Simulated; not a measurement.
# Magnetic order in a calculation of GdInAu

GdInAu in the hexagonal space group P6̄2m. Collinear spins, PBE+U. Red arrows stand for moments up, blue ones for moments down; the arrows' direction in space is only a way to draw them. Other atoms are drawn small. Thin lines mark a cell that repeats in the calculation.

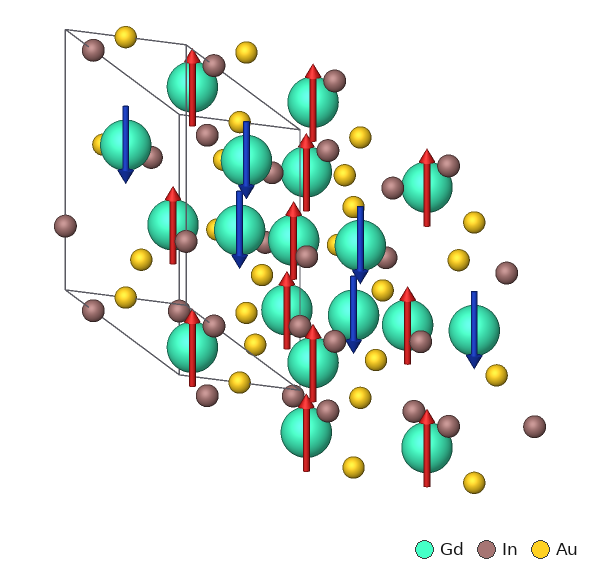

The Gd atoms carry 7.11 μB each, as the program attributes them to the atoms. The moments don't cancel: 7.24 μB remain in this cell. One run doesn't tell whether another order has a lower energy.

The run (SCF, PBE+U, spin-polarised, GdInAu, 9 atoms, k-mesh 8×8×8, cutoff 420 eV) took 2.1 min on 8 threads of Arm Neoverse V2, shared host.
